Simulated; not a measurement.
# Which axis? Three views of As

As (space group R3̄m, No. 166), a = 3.809 Å and c = 10.830 Å. Cell and atoms were relaxed with PBE.

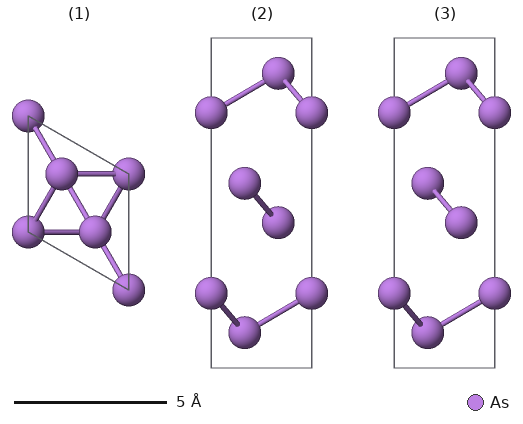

**Which panel looks down c?** Panel (1). Down c the outline of a hexagonal cell is a rhombus with angles of 60° and 120°, 3.81 Å on a side. The other two show rectangles of 3.30 by 10.83 Å, since a and b make an angle of 120° and so one of them is seen foreshortened.

Atoms that lie behind one another merge in such a view: the 12 balls drawn show at 8 places down a, 8 places down b and 6 places down c.

Cost of the run (cell relaxation, PBE, As, 2 atoms, k-mesh 12×12×12, cutoff 420 eV): 34 s of wall time on 2 threads of Arm Neoverse V2, shared host.
